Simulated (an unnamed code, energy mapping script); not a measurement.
# NaFeAs: energy mapping under PBEsol

Aim: the exchange couplings of NaFeAs from the energies of a few collinear orders, and the ordering temperature that they give.

Main program and level: unnamed code; PBEsol; plane waves, collinear spin, no spin–orbit coupling.

In doubt: warnings of the run leave room for a lower electronic state (steps 4, 6), so energies may not be the lowest and differences between runs may mislead.

## 1. The starting structure

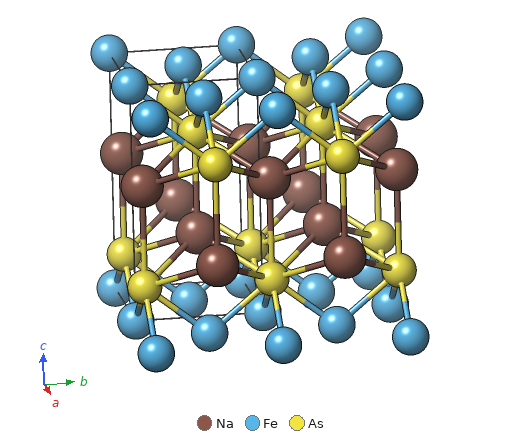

The cell as given, slightly off an axis (sodium brown, iron blue, arsenic yellow). 2×2×1 cells are drawn. Some periodic images of atoms are drawn too.

The cell comes from a database of computed structures, and need not be the one that the compound takes in experiment.

No correction acts on the open shell here, which makes this the cheap baseline.

## 2. Run 1 (parallel; cell A, 6 atoms)

The parallel order is the zero of energy for this cell and mesh.

Input file input.yaml:

```yaml
crystal:
  lattice:
    - [3.87676772, 0.0, 0.0]
    - [0.0, 3.87676772, 0.0]
    - [0.0, 0.0, 7.32216623]
  atoms:
    - { symbol: Na, position: [0.0, 0.5, 0.3571843] }
    - { symbol: Na, position: [0.5, 0.0, 0.6428157] }
    - { symbol: Fe, position: [0.0, 0.0, 0.0], spin: 2.8 }
    - { symbol: Fe, position: [0.5, 0.5, 0.0], spin: 2.8 }
    - { symbol: As, position: [0.5, 0.0, 0.21371917] }
    - { symbol: As, position: [0.0, 0.5, 0.78628083] }
magnetization:
  spin_polarized: true
kpoints:
  mp_grid: { grid: [8, 8, 4] }
hamiltonian:
  xc: pbesol
scf:
  occupations: { method: fermi_dirac, width: 0.1 }
output:
  eigenvalues: true
```

On the command line:

```
$ dft run input.yaml --threads 4 --pin off --max-ram 14336MiB --backend cpu --events-out ev --progress --plain --runs-dir out
```

Numbers of over 12 decimals in the logs are rounded to 6 here.

Log:

```text
Engine: dft, aarch64-unknown-linux-gnu
Pseudopotentials: kind: paw
Pseudopotential: Na, paw, valence charge 9, recommended cutoff 420 eV (normal), Na.paw
Pseudopotential: Fe, paw, valence charge 16, recommended cutoff 420 eV (normal), Fe.paw
Pseudopotential: As, paw, valence charge 15, recommended cutoff 420 eV (normal), As.paw
Functional definition: PBEsol
  exchange = pbesol_x
  correlation = pbesol_c
Crystal: 6 atoms, lattice volume = 110.047 Å³
Basis set: ecut = 420 eV, 2153 PW (Γ)
Bands: 52, of which v1, the nominal top of the filled ones, is band 40 counted from 1 (39 counted from 0)
Symmetry: 16 space group operations
Space group: P4/nmm (ITA 129), of the structure as read, at distance tolerance 4.8e-5 Å
Magnetic group: BNS 129.411 (UNI 1071), of the structure as read, at distance tolerance 4.8e-5 Å
k-points: 45 of 256
Non-local potential: Na, projectors of the file, l = 0: 3, l = 1: 2, l = 2: 1
Non-local potential: Fe, projectors of the file, l = 0: 3, l = 1: 2, l = 2: 3, l = 3: 1
Non-local potential: As, projectors of the file, l = 0: 2, l = 1: 2, l = 2: 3, l = 3: 1
PAW form: soft (Blöchl's): semilocal exchange-correlation on the pseudo side does not see the compensation charge
PAW frozen core: Na, regenerated for the run's functional, and the local potential with it (the file was generated under x = pbe(κ = 0.804, μ = 0.219515), c = pbe(β = 0.066725))
PAW frozen core: Fe, regenerated for the run's functional, and the local potential with it (the file was generated under x = pbe(κ = 0.804, μ = 0.219515), c = pbe(β = 0.066725))
PAW frozen core: As, regenerated for the run's functional, and the local potential with it (the file was generated under x = pbe(κ = 0.804, μ = 0.219515), c = pbe(β = 0.066725))
PAW one-centre angular grid: Na, 110 points (default); XC on 64 Gauss nodes
PAW one-centre angular grid: Fe, 590 points (default); XC on 64 Gauss nodes
PAW one-centre angular grid: As, 590 points (default); XC on 64 Gauss nodes
Initial density: superposition of atomic densities (chi_scale 0.1, normalization cell, long waves kept (reshape's long-wave potential 0.17 eV rms))
Starting moments: Σ|m| = 5.6 μB on 2 of 6 sites
Initial wavefunctions: pseudopotential atomic-orbital guess
Functional: x = pbesol(κ = 0.804, μ = 0.123457), c = pbesol(β = 0.046)
SCF iter   1: F=—  HF=-21476.095245 eV  |F-HF|=—  |Δ(HF+E_count)|=         —  Δρ=2.58e-2 (↑2.30e-2 ↓2.58e-2)  dr2=2.49e0  dr2_m=7.36e-2  M=5.056 μB ∫|m|=5.385 μB  β_m=0.30  ethr=3.10e-3  ⟨swp⟩=5.9  Hψ=15481  notcnv=0  defer=59
Mixer restart at iter 1: flushing history
preconditioner: auto → Kerker (q_TF=auto, 2.587 Å⁻¹)  [metal: Δε(μ)=0.012 eV  Ē_g=7.559 eV  σ=0.100 eV  W_gap=0.03  n_scr=38 (ndim 8)  ℏωp=18.7 eV  f_vac=0.010  D(μ)=3.90/eV (n_scr^D=36)]
spin=Collinear: Kerker preconditioning applied to the charge; magnetization (m = ρ↑ − ρ↓) channel mixes plain (no charge-response kernel on spin).
SCF iter   2: F=—  HF=-21476.366167 eV  |F-HF|=—  |Δ(HF+E_count)|=   2.71e-1  Δρ=1.97e-2 (↑1.64e-2 ↓1.97e-2)  dr2=1.53e0  dr2_m=4.75e-2  M=4.934 μB ∫|m|=5.282 μB  β_m=0.65  ethr=3.10e-3  ⟨swp⟩=2.0  Hψ=6073  notcnv=0  defer=203
SCF iter   3: F=—  HF=-21476.896843 eV  |F-HF|=—  |Δ(HF+E_count)|=   5.31e-1  Δρ=1.13e-2 (↑9.19e-3 ↓1.13e-2)  dr2=3.20e-1  dr2_m=7.70e-2  M=4.486 μB ∫|m|=4.903 μB  β_m=0.82  ethr=1.92e-3  ⟨swp⟩=3.1  Hψ=7837  notcnv=0  defer=202
SCF iter   4: F=—  HF=-21476.824594 eV  |F-HF|=—  |Δ(HF+E_count)|=   7.22e-2  Δρ=2.74e-3 (↑2.74e-3 ↓1.79e-3)  dr2=4.97e-2  dr2_m=1.09e-3  M=4.373 μB ∫|m|=4.795 μB  β_m=0.79  ethr=4.00e-4  ⟨swp⟩=2.3  Hψ=9026  notcnv=0  defer=223
SCF iter   5: F=—  HF=-21476.823380 eV  |F-HF|=—  |Δ(HF+E_count)|=         —  Δρ=2.21e-3 (↑1.24e-3 ↓2.21e-3)  dr2=1.04e-2  dr2_m=2.29e-3  M=4.414 μB ∫|m|=4.834 μB  β_m=0.79  ethr=6.21e-5  ⟨swp⟩=2.0  Hψ=8224  notcnv=0  defer=223
Mixer restart at iter 5: flushing history
SCF iter   6: F=—  HF=-21476.825305 eV  |F-HF|=—  |Δ(HF+E_count)|=   1.93e-3  Δρ=2.27e-3 (↑1.16e-3 ↓2.27e-3)  dr2=4.93e-3  dr2_m=2.68e-3  M=4.464 μB ∫|m|=4.883 μB  β_m=0.89  ethr=1.30e-5  ⟨swp⟩=2.0  Hψ=6765  notcnv=0  defer=223
SCF iter   7: F=—  HF=-21476.826535 eV  |F-HF|=—  |Δ(HF+E_count)|=   1.23e-3  Δρ=2.24e-3 (↑2.24e-3 ↓9.32e-4)  dr2=2.31e-3  dr2_m=2.27e-3  M=4.522 μB ∫|m|=4.940 μB  β_m=0.73  ethr=6.17e-6  ⟨swp⟩=2.0  Hψ=7823  notcnv=0  defer=223
SCF iter   8: F=—  HF=-21476.825726 eV  |F-HF|=—  |Δ(HF+E_count)|=   8.09e-4  Δρ=5.97e-4 (↑1.70e-4 ↓5.97e-4)  dr2=4.37e-4  dr2_m=1.05e-4  M=4.539 μB ∫|m|=4.958 μB  β_m=0.87  ethr=2.89e-6  ⟨swp⟩=2.0  Hψ=8310  notcnv=0  defer=223
SCF iter   9: F=—  HF=-21476.825702 eV  |F-HF|=—  |Δ(HF+E_count)|=   2.47e-5  Δρ=6.01e-4 (↑6.01e-4 ↓2.92e-4)  dr2=7.37e-4  dr2_m=3.05e-5  M=4.558 μB ∫|m|=4.976 μB  β_m=0.75  ethr=5.47e-7  ⟨swp⟩=2.0  Hψ=8469  notcnv=0  defer=223
SCF iter  10: F=—  HF=-21476.825643 eV  |F-HF|=—  |Δ(HF+E_count)|=   5.81e-5  Δρ=2.71e-4 (↑2.71e-4 ↓1.45e-4)  dr2=2.33e-4  dr2_m=5.68e-6  M=4.554 μB ∫|m|=4.973 μB  β_m=0.81  ethr=5.47e-7  ⟨swp⟩=2.2  Hψ=7442  notcnv=0  defer=223
SCF iter  11: F=—  HF=-21476.825628 eV  |F-HF|=—  |Δ(HF+E_count)|=   1.57e-5  Δρ=7.91e-5 (↑7.91e-5 ↓4.32e-5)  dr2=2.66e-5  dr2_m=5.61e-7  M=4.555 μB ∫|m|=4.974 μB  β_m=0.73  ethr=2.92e-7  ⟨swp⟩=2.1  Hψ=5124  notcnv=0  defer=223
SCF iter  12: F=—  HF=-21476.825623 eV  |F-HF|=—  |Δ(HF+E_count)|=   4.40e-6  Δρ=1.08e-5 (↑1.08e-5 ↓9.61e-6)  dr2=6.03e-7  dr2_m=7.68e-9  M=4.557 μB ∫|m|=4.976 μB  β_m=0.86  ethr=3.33e-8  ⟨swp⟩=2.8  Hψ=7799  notcnv=0  defer=223
SCF iter  13: F=—  HF=-21476.825624 eV  |F-HF|=—  |Δ(HF+E_count)|=   2.43e-7  Δρ=1.00e-5 (↑4.02e-6 ↓1.00e-5)  dr2=2.02e-7  dr2_m=3.13e-8  M=4.557 μB ∫|m|=4.976 μB  β_m=0.93  ethr=7.54e-10  ⟨swp⟩=1.7  Hψ=5180  notcnv=0  defer=223
SCF iter  14: F=—  HF=-21476.825624 eV  |F-HF|=—  |Δ(HF+E_count)|=   1.17e-8  Δρ=1.95e-6 (↑1.95e-6 ↓8.05e-7)  dr2=6.22e-9  dr2_m=7.83e-10  M=4.557 μB ∫|m|=4.977 μB  β_m=0.97  ethr=2.53e-10  ⟨swp⟩=2.2  Hψ=5880  notcnv=0  defer=223
SCF iter  15: F=-21476.825624 eV  HF=-21476.825624 eV  |F-HF|=1.87e-8  |Δ(HF+E_count)|=   3.24e-9  Δρ=2.72e-6 (↑9.49e-7 ↓2.72e-6)  dr2=2.04e-8  dr2_m=9.52e-10  M=4.557 μB ∫|m|=4.977 μB  ethr=7.77e-12  ⟨swp⟩=6.9  Hψ=15267  notcnv=0
SCF 1 converged in 15 iterations: F = -21476.825624 eV  dr2 = 2.04e-8
  greatest PAW one-centre occupation: 1.002 electrons in one spin orbital (limit 2), on the Fe atom at site 3 (counted from 0), in its partial waves of l = 1
SCF converged after 15 iterations
Magnetization: 4.5574 μB (42.2787 up, 37.7213 down)
Absolute magnetization: 4.9779 μB (∫|ρ↑−ρ↓|, with the PAW one-centre terms)
Spin contamination: 0.1681 ħ² per cell (⟨S²⟩ above its minimum at these occupations)
Per-site moments (μB) at R_I (Å): [(0.00948434, 1.210964), (0.00948434, 1.210964), (2.258772, 1.027630), (2.258772, 1.027630), (-0.053993, 1.027630), (-0.053993, 1.027630)]
Free energy (F): -21476.825624 eV
Harris-Foulkes:  -21476.825624 eV  (|F-HF|=1.87e-8)
Internal energy: -21476.681363 eV  (E = F + TS)
E sigma→0 (E₀):  -21476.753493 eV
Entropy (-TS):   -0.144261 eV (-24.043 meV/atom)
Fermi energy:    9.330822 eV
--- Per-component energies (eV) ---
  E_band       = -1534.935686
  E_kinetic    = 1145.594684
  E_local      = -13433.365812  (includes V_loc(G=0)·N_el)
  E_nonlocal   = -657.222023
  E_hartree    = 6092.526415
  E_xc         = -466.203540
  E_vxc        = -557.852516  (∫ρ·V_xc dr)
  E_paw        = -6766.842806  (= ΣΔE_a)
  E_vpaw       = -217.130404  (= ΣTr[D̂ρ^β])
  E_aug_tail   = 0.001789  (compensation charges beyond the density's cutoff)
  E_ewald      = -7393.570718
  E_core_change = 2.400648  (= ΣΔE_core)
  E_smearing   = -0.144261  (= −TS)
  E_closure    = 0.000000  (closes the sum)
  Σ components = -21476.825624   (vs F -21476.825624, Δ=0.00e0)
--- Band table (eV; the first three rows and the last of 90) ---
  k-point 0 ↑: bands = [... 36 lower, 7.5198, 7.7835, 8.6026, 8.6026, 8.7402, 9.4121, 10.6147, 11.0424, ... 8 higher]
  k-point 1 ↑: bands = [... 36 lower, 7.5240, 7.7835, 8.5930, 8.6256, 8.6256, 8.7402, 10.9375, 10.9375, ... 8 higher]
  k-point 2 ↑: bands = [... 36 lower, 7.7660, 7.7786, 7.7835, 8.6500, 8.6500, 8.7402, 10.8373, 10.8373, ... 8 higher]
  k-point 44 ↓: bands = [... 36 lower, 8.2827, 8.2827, 9.7156, 9.7156, 10.0057, 10.0057, 10.9388, 10.9388, ... 8 higher]
```

The job ended after 11 s (4 threads of Arm Neoverse V2, shared host; peak memory 0.68 GiB; 43 s of CPU time).

Reading the cycles: dr2 is the Hartree energy of the density residual (eV), the measure of convergence; HF is the Harris–Foulkes estimate of the energy, which meets the free energy F at convergence.

Spin moment in the sphere by atom:

| atom | spin moment in the sphere (μB) |
| --- | --- |
| Na1 | 0.01 |
| Na2 | 0.01 |
| Fe3 | 2.26 |
| Fe4 | 2.26 |
| As5 | -0.05 |
| As6 | -0.05 |

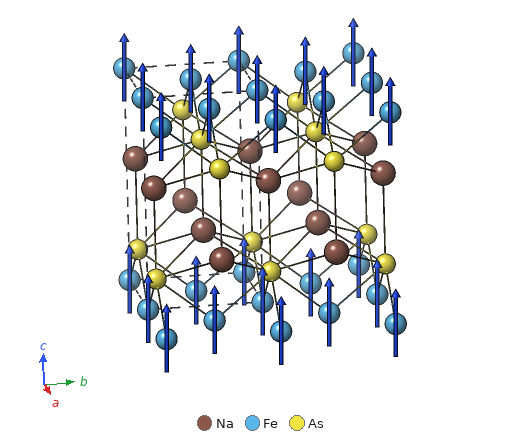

Spin moment in the sphere as arrows, the longest 2.26 μB. Up and down stand for the sign. Arrows give size and sign along the axis of quantisation, drawn up and down the page. 2×2×1 cells are drawn. Some periodic images of atoms are drawn too.

The run ends ferromagnetic.

## 3. Order 2: compensated +−, cell A of 6 atoms

This order reverses 4 of the 4 neighbours at 2.74 Å, 0 of the 4 neighbours at 3.88 Å and 0 of the 4 neighbours at 5.48 Å, counted for an average magnetic atom.

input.yaml, as its differences from that of step 2:

```diff
@@ -9,3 +9,3 @@
     - { symbol: Fe, position: [0.0, 0.0, 0.0], spin: 2.8 }
-    - { symbol: Fe, position: [0.5, 0.5, 0.0], spin: 2.8 }
+    - { symbol: Fe, position: [0.5, 0.5, 0.0], spin: -2.8 }
     - { symbol: As, position: [0.5, 0.0, 0.21371917] }
```

Log:

```text
[...]
Crystal: 6 atoms, lattice volume = 110.047 Å³
Basis set: ecut = 420 eV, 2153 PW (Γ)
Bands: 52, of which v1, the nominal top of the filled ones, is band 40 counted from 1 (39 counted from 0)
Symmetry: 8 space group operations
[...]
k-points: 45 of 256 (time reversal used)
[...]
Starting moments: Σ|m| = 5.6 μB on 2 of 6 sites
Starting magnetic order: antiferromagnet; an inversion exchanges its spin sublattices: spin-degenerate at every k-point
[...]
SCF iter   1: F=—  HF=-21475.983655 eV  |F-HF|=—  |Δ(HF+E_count)|=         —  Δρ=2.53e-2 (↑2.53e-2 ↓2.53e-2)  dr2=2.53e0  dr2_m=1.25e-1  M=-0.000 μB ∫|m|=5.113 μB  β_m=0.30  ethr=3.10e-3  ⟨swp⟩=5.4  Hψ=15524  notcnv=0  defer=77
[...]
SCF iter  16: F=-21476.910129 eV  HF=-21476.910129 eV  |F-HF|=4.50e-8  |Δ(HF+E_count)|=  5.09e-11  Δρ=4.60e-6 (↑4.60e-6 ↓2.02e-6)  dr2=4.85e-8  dr2_m=3.01e-9  M=0.000 μB ∫|m|=4.903 μB  ethr=5.70e-11  ⟨swp⟩=7.0  Hψ=16419  notcnv=0
SCF 1 converged in 16 iterations: F = -21476.910129 eV  dr2 = 4.85e-8
[...]
SCF converged after 16 iterations
Magnetization: 0.0001 μB (40.0000 up, 40.0000 down)
Absolute magnetization: 4.9074 μB (∫|ρ↑−ρ↓|, with the PAW one-centre terms)
[...]
Per-site moments (μB) at R_I (Å): [(-1.3550487440519397e-7, 1.210964), (-1.3550487430308344e-7, 1.210964), (2.211143, 1.027630), (-2.211096, 1.027630), (-1.246904188572108e-6, 1.027630), (-1.2469041888397654e-6, 1.027630)]
Free energy (F): -21476.910129 eV
[...]
Internal energy: -21476.758658 eV  (E = F + TS)
E sigma→0 (E₀):  -21476.834394 eV
Entropy (-TS):   -0.151471 eV (-25.245 meV/atom)
Fermi energy:    9.576923 eV
[...]
--- Band table (eV; the first three rows and the last of 90) ---
  k-point 0 ↑: bands = [... 36 lower, 8.9515, 9.0783, 9.4052, 9.4052, 10.0762, 10.1060, 10.8133, 11.7802, ... 8 higher]
  k-point 1 ↑: bands = [... 36 lower, 8.4059, 9.2960, 9.4096, 9.4096, 9.7532, 10.1060, 11.6697, 11.6697, ... 8 higher]
  k-point 2 ↑: bands = [... 36 lower, 7.8680, 9.3786, 9.4143, 9.4143, 9.6345, 10.1060, 11.5681, 11.5681, ... 8 higher]
  k-point 44 ↓: bands = [... 36 lower, 7.2911, 7.4966, 7.5102, 9.3877, 9.3877, 9.7398, 10.4078, 10.4209, ... 8 higher]
```

The job ended after 18 s (4 threads; peak memory 0.65 GiB).

Spin moment in the sphere by atom:

```
atom  spin moment in the sphere (μB)
 Na1                            0.00
 Na2                            0.00
 Fe3                            2.21
 Fe4                           -2.21
 As5                            0.00
 As6                            0.00
```

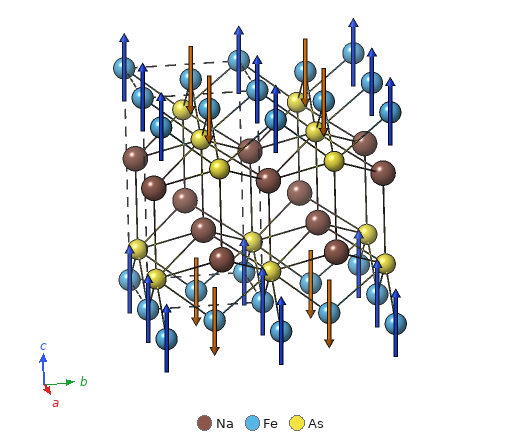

Spin moment in the sphere as arrows, the longest 2.21 μB. Up and down stand for the sign. Arrows give size and sign along the axis of quantisation, drawn up and down the page. The two directions have two colours. 2×2×1 cells are drawn. Some periodic images of atoms are drawn too.

The run ends antiferromagnetic, 40.45 meV a magnetic atom below the parallel order of its cell (energies taken at zero occupation width, not the printed F).

## 4. Parallel start in cell B (12 atoms)

The parallel order again, as the reference for this cell.

Input file input.yaml:

```yaml
crystal:
  lattice:
    - [-3.87676772, 0.0, 0.0]
    - [0.0, -7.75353544, 0.0]
    - [0.0, 3.87676772, 7.32216623]
  atoms:
    - { symbol: Na, position: [0.0, 0.42859215, 0.3571843] }
    - { symbol: Na, position: [0.0, 0.92859215, 0.3571843] }
    - { symbol: Na, position: [0.5, 0.82140785, 0.6428157] }
    - { symbol: Na, position: [0.5, 0.32140785, 0.6428157] }
    - { symbol: Fe, position: [0.0, 0.5, 0.0], spin: 2.8 }
    - { symbol: Fe, position: [0.0, 0.0, 0.0], spin: 2.8 }
    - { symbol: Fe, position: [0.5, 0.25, 0.0], spin: 2.8 }
    - { symbol: Fe, position: [0.5, 0.75, 0.0], spin: 2.8 }
    - { symbol: As, position: [0.5, 0.606859585, 0.21371917] }
    - { symbol: As, position: [0.5, 0.106859585, 0.21371917] }
    - { symbol: As, position: [0.0, 0.643140415, 0.78628083] }
    - { symbol: As, position: [0.0, 0.143140415, 0.78628083] }
magnetization:
  spin_polarized: true
kpoints:
  mp_grid: { grid: [8, 5, 5] }
hamiltonian:
  xc: pbesol
scf:
  occupations: { method: fermi_dirac, width: 0.1 }
output:
  eigenvalues: true
```

Log:

```text
[...]
Crystal: 12 atoms, lattice volume = 220.094 Å³
Basis set: ecut = 420 eV, 4313 PW (Γ)
Bands: 103, of which v1, the nominal top of the filled ones, is band 80 counted from 1 (79 counted from 0)
Symmetry: 16 space group operations
[...]
k-points: 45 of 200
[...]
Starting moments: Σ|m| = 11.2 μB on 4 of 12 sites
[...]
k-point 0 ↑: bands = [... 76 lower, 7.5281, 7.7875, 8.6049, 8.6051, 8.7470, 9.3965, 9.3965, 9.4124, ... 19 higher]
  k-point 1 ↑: bands = [... 76 lower, 7.5310, 7.7875, 8.6206, 8.6208, 8.7470, 8.7989, 9.0790, 9.0790, ... 19 higher]
  k-point 2 ↑: bands = [... 76 lower, 7.5693, 7.7875, 8.0529, 8.6475, 8.6477, 8.7125, 8.7125, 8.7470, ... 19 higher]
  k-point 44 ↓: bands = [... 76 lower, 9.6963, 9.6963, 9.8072, 9.8072, 10.0877, 10.0877, 10.1936, 10.1936, ... 19 higher]
[key lines of the parts left out:]
SCF converged after 14 iterations
Magnetization: 9.0702 μB (84.5351 up, 75.4649 down)
Free energy (F): -42953.647491 eV
Fermi energy:    9.331524 eV
```

Wall time 43 s (4 threads); peak memory 1.7 GiB.

The run ends ferromagnetic. For each magnetic atom its energy differs from the parallel run of the first cell by 1.39 meV, an error that one common reference would have brought in.

## 5. Compensated +−+− start in cell B (12 atoms)

This order reverses 2 of the 4 neighbours at 2.74 Å, 2 of the 4 neighbours at 3.88 Å and 4 of the 4 neighbours at 5.48 Å, counted for an average magnetic atom.

input.yaml, as its differences from that of step 4:

```diff
@@ -11,5 +11,5 @@
     - { symbol: Fe, position: [0.0, 0.5, 0.0], spin: 2.8 }
-    - { symbol: Fe, position: [0.0, 0.0, 0.0], spin: 2.8 }
+    - { symbol: Fe, position: [0.0, 0.0, 0.0], spin: -2.8 }
     - { symbol: Fe, position: [0.5, 0.25, 0.0], spin: 2.8 }
-    - { symbol: Fe, position: [0.5, 0.75, 0.0], spin: 2.8 }
+    - { symbol: Fe, position: [0.5, 0.75, 0.0], spin: -2.8 }
     - { symbol: As, position: [0.5, 0.606859585, 0.21371917] }
```

Log:

```text
[...]
Crystal: 12 atoms, lattice volume = 220.094 Å³
Basis set: ecut = 420 eV, 4313 PW (Γ)
Bands: 103, of which v1, the nominal top of the filled ones, is band 80 counted from 1 (79 counted from 0)
Symmetry: 4 space group operations
[...]
k-points: 65 of 200
[...]
Starting moments: Σ|m| = 11.2 μB on 4 of 12 sites
[...]
k-point 0 ↑: bands = [... 76 lower, 9.0279, 9.2727, 9.4689, 9.7282, 9.9864, 10.0221, 10.2419, 10.5178, ... 19 higher]
  k-point 1 ↑: bands = [... 76 lower, 8.9518, 9.1741, 9.4682, 9.4759, 9.9406, 9.9838, 10.0574, 10.3743, ... 19 higher]
  k-point 2 ↑: bands = [... 76 lower, 8.6993, 9.1992, 9.3798, 9.4880, 9.6492, 9.9793, 10.0568, 10.2319, ... 19 higher]
  k-point 64 ↓: bands = [... 76 lower, 8.6047, 8.6047, 8.7404, 8.7404, 9.6609, 9.6609, 9.9830, 9.9830, ... 19 higher]
[key lines of the parts left out:]
SCF converged after 14 iterations
Magnetization: 0.0000 μB (80.0000 up, 80.0000 down)
Free energy (F): -42953.980763 eV
Fermi energy:    9.511743 eV
```

Wall time 47 s (4 threads); peak memory 2 GiB.

The run ends antiferromagnetic, 90.60 meV a magnetic atom below the parallel order of its cell (energies taken at zero occupation width, not the printed F).

## 6. Run 5 (uncompensated +++−; cell B, 12 atoms)

This order reverses 2 of the 4 neighbours at 2.74 Å, 1 of the 4 neighbours at 3.88 Å and 2 of the 4 neighbours at 5.48 Å, counted for an average magnetic atom.

input.yaml, as its differences from that of step 5:

```diff
@@ -11,3 +11,3 @@
     - { symbol: Fe, position: [0.0, 0.5, 0.0], spin: 2.8 }
-    - { symbol: Fe, position: [0.0, 0.0, 0.0], spin: -2.8 }
+    - { symbol: Fe, position: [0.0, 0.0, 0.0], spin: 2.8 }
     - { symbol: Fe, position: [0.5, 0.25, 0.0], spin: 2.8 }
```

Log:

```text
[...]
Crystal: 12 atoms, lattice volume = 220.094 Å³
Basis set: ecut = 420 eV, 4313 PW (Γ)
Bands: 103, of which v1, the nominal top of the filled ones, is band 80 counted from 1 (79 counted from 0)
Symmetry: 4 space group operations
[...]
k-points: 45 of 200 (time reversal used)
[...]
Starting moments: Σ|m| = 11.2 μB on 4 of 12 sites
[...]
k-point 0 ↑: bands = [... 76 lower, 8.5137, 8.9645, 9.0469, 9.0794, 9.5804, 9.6395, 9.9154, 10.1513, ... 19 higher]
  k-point 1 ↑: bands = [... 76 lower, 8.4181, 8.8161, 8.8975, 9.0565, 9.4071, 9.5798, 9.7168, 9.8868, ... 19 higher]
  k-point 2 ↑: bands = [... 76 lower, 8.0772, 8.4751, 8.7802, 9.0731, 9.3770, 9.5624, 9.5789, 9.6440, ... 19 higher]
  k-point 44 ↓: bands = [... 76 lower, 8.7776, 9.3646, 9.3868, 9.7079, 9.9119, 9.9598, 10.1120, 10.1648, ... 19 higher]
[key lines of the parts left out:]
SCF converged after 18 iterations
Magnetization: 3.9786 μB (81.9893 up, 78.0107 down)
Free energy (F): -42953.839398 eV
Fermi energy:    9.489005 eV
```

Run time: 95 s. Hardware: 4 threads; peak memory 1.7 GiB.

The run ends ferrimagnetic, 50.34 meV a magnetic atom below the parallel order of its cell (energies taken at zero occupation width, not the printed F).

[end of part 1 of 2]

[Logs and program files are shortened in this print: banners, set-up blocks, solver, clock and traceback lines can be left out without a mark of their own.]

[Logs are printed without paths, hosts, clocks, repeated set-up lines and the standing remarks that a program may print on its own settings, such as how far it seeks lower states.]

[Hosts, paths, dates, database ids (printed as entryN), source tags and the programs' standing remarks are cut or masked in the printed files.]

[Where a cell is said to come from a database of computed structures, the database is the Materials Project.]
